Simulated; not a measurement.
Single-point calculation of C

- system: C (R-3m, 4 atoms in the cell)
- method: DFT, PBE, dispersion d3bj, plane waves, PAW, no spin polarisation

The structure derives from an entry of the Crystallography Open Database.

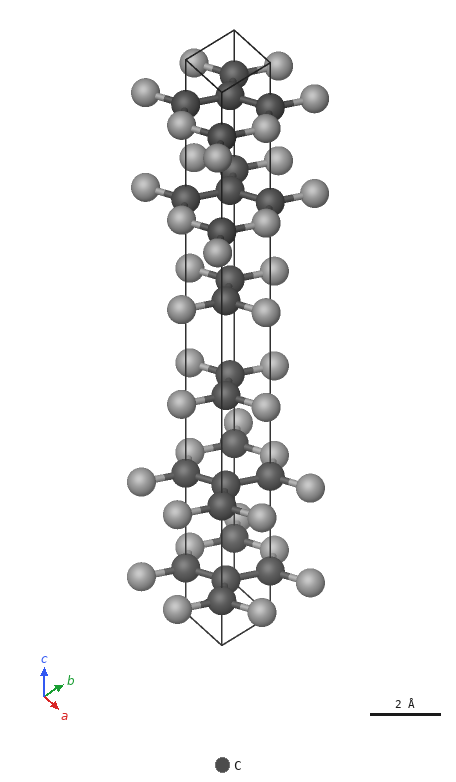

The structure as given in the input (ball-and-stick view of the cell 3 times as large as that of the calculation, set on its symmetry axes, seen at an oblique angle; neighbours outside the cell are drawn fainter).

**Input file**
```yaml
crystal:
  lattice:
    - [1.2200872367, 0.7044176946, 5.8611895291]
    - [-1.2200872367, 0.7044176946, 5.8611895291]
    - [0.0, -1.4088353891, 5.8611895291]
  atoms:
    - { symbol: C, position: [0.0809449863, 0.0809449863, 0.0809449863] }
    - { symbol: C, position: [0.9190550137, 0.9190550137, 0.9190550137] }
    - { symbol: C, position: [0.2522385929, 0.2522385929, 0.2522385929] }
    - { symbol: C, position: [0.7477614071, 0.7477614071, 0.7477614071] }
basis:
  ecutwfc: 420
kpoints:
  mp_grid: { grid: [18, 18, 18] }
hamiltonian:
  xc: pbe
  dispersion: d3bj
scf:
  occupations: { method: fixed }
  convergence: { dr2_threshold: 1.0e-05 }
  algorithm: direct_min
output:
  forces: true
  eigenvalues: true
  stress: true
```

Machine: 1 thread of AMD EPYC (Zen 5), 64 GiB of memory available, shared host.

Launched with:
```bash
dft run input.yaml --threads 1 --pin off --max-ram 3072MiB --backend cpu --events-out ev --progress --plain --runs-dir out
```

**What the program printed**
```
Warning: scf.convergence.dr2_threshold = 1e-5 eV is looser than this run's default, which is 1e-7 eV or tighter. The error in the forces grows as the threshold's square root, so leave the key out unless less accurate forces are enough
Warning: output.stress: scf.convergence.dr2_threshold = 1e-5 eV is looser than the 4e-10 eV advised for a printed stress (1e-10 eV for each atom of the cell: 4). What an SCF threshold leaves in a stress goes as its square root, and in the free energy as the threshold itself, and one threshold admits the most on a small cell: of the crystals measured, under no hybrid functional and no lock of the moments, on runs that ended without the residual-converged pass, on stresses that held no estimate of that error, the worst erred by over 100 MPa in a component at 1e-7 eV an atom and by under 5 at 1e-10. Set scf.convergence.dr2_threshold to 4e-10 eV or tighter. The threshold is an SCF's pass mark: one that does not reach it within its budget of iterations ends unconverged, or closes short of it on a stop that the run arms, and scf.convergence.dr2_threshold's page says what that costs each kind of run
basis.fft_grid_basis auto: the FFT boxes are laid along the combinations [[1, 0, -1], [0, 1, -1], [0, 0, 1]] of the cell's own vectors, 2.440, 2.440 and 6.028 Å long. The dense box has 18×18×45 points. Along the cell's own vectors, as sized, it would have 45×45×45, 6.25 times as many. Of the 12 symmetry operations that the crystal satisfies within crystal.symmetry.tolerance (time reversal apart; of a slab, those that keep its plane) the dense box along the cell's own vectors carries 12, and the one as laid loses 8 of those. basis.fft_grid_basis: typed keeps the cell's own vectors: state it where this run's energies or levels are differenced outside the engine with another run's, or held beside a run that keeps those vectors.
Engine: dft, x86_64-unknown-linux-gnu
Pseudopotentials: kind: paw
Pseudopotential: C, paw, valence charge 4, recommended cutoff 420 eV (normal), C.paw
Functional definition: PBE
  parameter kappa = 0.804
  parameter beta = 0.06672455060314922
  exchange = pbe_x(kappa = kappa, mu = beta*pi^2/3)
  correlation = pbe_c(beta = beta)
davidson cushion auto → on  (no smearing: the cushion is to keep the highest requested band from converging to the state above it; pin scf.eigensolver.cushion to override)
Crystal: 4 atoms, lattice volume = 30.224 Å³
Basis set: ecut = 420 eV, 571 PW (Γ), FFT grids on a1−a3, a2−a3, a3, exchange–correlation on 36×36×90 points (8 copies of the dense FFT grid, shifted against one another)
Bands: 12, of which v1, the nominal top of the filled ones, is band 8 counted from 1 (7 counted from 0)
Symmetry: 12 space group operations
Space group: R-3m (ITA 166), of the structure as read, at distance tolerance 3.1e-5 Å
k-points: 580 of 5832
Non-local potential: C, projectors of the file, l = 0: 2, l = 1: 2, l = 2: 1
PAW form: soft (Blöchl's): semilocal exchange-correlation on the pseudo side does not see the compensation charge
PAW one-centre angular grid: C, 110 points (default); XC on 64 Gauss nodes
Initial density: superposition of atomic densities (neutral atoms: chi_scale 0, normalization atom), corrected by the library's trained network
Initial wavefunctions: pseudopotential atomic-orbital guess
Functional: x = pbe(κ = 0.804, μ = 0.2195149727645171), c = pbe(β = 0.06672455060314922)
SCF iter   1: F=—  HF=-1004.109506 eV  |F-HF|=—  |Δ(HF+E_count)|=         —  Δρ=3.83e-3  dr2=4.74e-3  ethr=1.77e-3  ⟨swp⟩=6.6  Hψ=35782  notcnv=1
preconditioner: auto → none  [insulator: Δε(μ)=0.101 eV  Ē_g=16.178 eV  n_scr=4 (ndim 8)  ℏωp=27.0 eV  f_vac=0.003  ε∞_Penn≈3.8]
SCF iter   2: F=—  HF=-1004.110569 eV  |F-HF|=—  |Δ(HF+E_count)|=   1.06e-3  Δρ=1.28e-3  dr2=8.34e-4  ethr=2.96e-5  ⟨swp⟩=3.6  Hψ=22349  notcnv=0  defer=11
iter 3 solved again at ethr=2.65e-8 eV; its pass at ethr=5.21e-6 eV (dr2=4.25e-6 eV) is discarded
SCF iter   3: F=—  HF=-1004.110331 eV  |F-HF|=—  |Δ(HF+E_count)|=   2.38e-4  Δρ=1.11e-4  dr2=4.81e-6  ethr=2.65e-8  ⟨swp⟩=4.0  Hψ=40935  notcnv=0  defer=72
SCF iter   4: F=-1004.110331 eV  HF=-1004.110331 eV  |F-HF|=2.55e-9  |Δ(HF+E_count)|=   3.06e-7  Δρ=5.17e-6  dr2=6.03e-9  ethr=2.65e-8  ⟨swp⟩=3.3  Hψ=18764  notcnv=0
SCF 1 converged in 4 iterations: F = -1004.110331 eV  dr2 = 6.03e-9
  Residual-converged pass: ⟨swp⟩=2.2  Hψ=14075  notcnv=0  max |occ|·‖R‖ = 6.7e-5 eV (tolerance 6.7e-5 eV)  dr2=6.53e-9  dr2_onsite=1.17e-10  max |Δocc| = 0.0e0
  greatest PAW one-centre occupation: 0.681 electrons in one spin orbital (limit 2), on the C atom at site 1 (counted from 0), in its partial waves of l = 0
```

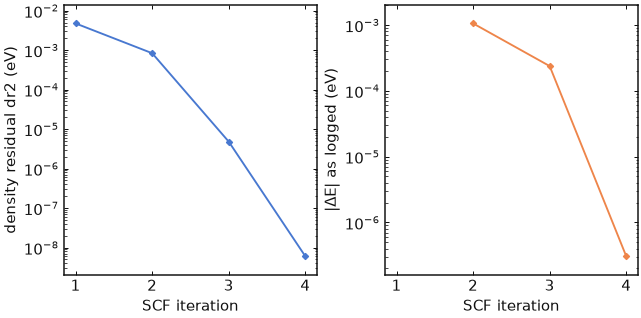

Convergence of the self-consistent field: density residual dr2 and size of the energy change against the SCF iteration. The residual falls at every step.

```
SCF converged after 4 iterations
Stability not checked: this state was not tested for a lower state beside it, because a direct minimisation reached the state, and no test of it is asked (direct_minimisation; see scf.lower_state_search)
Free energy (F): -1004.110331 eV
Harris-Foulkes:  -1004.110331 eV  (|F-HF|=2.55e-9)
Internal energy: -1004.110331 eV  (E = F + TS)
E sigma→0 (E₀):  -1004.110331 eV
Fermi energy:    8.882892 eV
--- Per-component energies (eV) ---
  E_band       = -5.783728
  E_kinetic    = 368.869439
  E_local      = -490.755463  (includes V_loc(G=0)·N_el)
  E_nonlocal   = 110.290895
  E_hartree    = 136.675746
  E_xc         = -193.554917
  E_vxc        = -239.824797  (∫ρ·V_xc dr)
  E_paw        = -397.788749  (= ΣΔE_a)
  E_vpaw       = -27.716390  (= ΣTr[D̂ρ^β])
  E_aug_tail   = 0.000035  (compensation charges beyond the density's cutoff)
  E_ewald      = -537.121367
  E_disp       = -0.725949  (pairwise vdW)
  E_smearing   = -0.000000  (= −TS)
  E_closure    = 0.000000  (closes the sum)
  Σ components = -1004.110331   (vs F -1004.110331, Δ=0.00e0)
--- Forces (eV/Å), atoms counted from 1 ---
  atom   1  C      0.00000000    -0.00000000    -0.00013970
  atom   2  C     -0.00000000     0.00000000     0.00013970
  atom   3  C      0.00000000    -0.00000000    -0.00048851
  atom   4  C     -0.00000000     0.00000000     0.00048851
  max |Σ_I F_I| component: 0.00e0 eV/Å
--- Stress (GPa, compression-positive) ---
       14.986394      -0.000000      -0.000000
       -0.000000      14.986394      -0.000000
       -0.000000      -0.000000      14.986322
  P = ⅓ Tr σ = 14.9864 GPa (149.864 kbar)
--- Band table (eV; the first three rows and the last of 580) ---
  k-point 0: bands = ["-11.2768", "-10.4790", "-0.5863", "3.1305", "5.8900", "5.8900", "5.8990", "5.8990", "14.5618", "17.4328", "17.4328", "17.4621"]
  k-point 1: bands = ["-11.2005", "-10.4070", "-0.4913", "3.2099", "5.5726", "5.6122", "5.7197", "5.7449", "14.6496", "17.4738", "17.5030", "17.7493"]
  k-point 2: bands = ["-10.9717", "-10.1911", "-0.2075", "3.4469", "4.7196", "4.8020", "5.2811", "5.3224", "14.9148", "17.5046", "17.5643", "18.6532"]
  k-point 579: bands = ["-10.9788", "-10.8378", "0.8662", "1.2447", "5.8480", "5.8480", "5.9413", "5.9413", "17.3407", "17.3407", "17.5560", "17.5560"]
```

**Key numbers**

```csv
quantity,value
outcome,converged
space group (tolerance 0.01 Å),R-3m (166)
electrons treated,16
free energy,−1004.1103 eV
Fermi energy,8.883 eV
gap on the k-point mesh,0.09 eV
pressure,14.99 GPa
largest force (length of the vector),under 0.001 eV/Å
wall time,9.5 s
peak memory,0.74 GiB
```

**Notes**

Settings chosen away from the usual ones: scf.convergence.dr2_threshold set to 1e-05; scf.algorithm set to direct_min. These settings are looser than, or depart from, a standard set-up, so the numbers are not reference values for this system. Warnings of the run: the SCF threshold is loose for the printed forces; the SCF threshold is looser than advised for the printed stress.
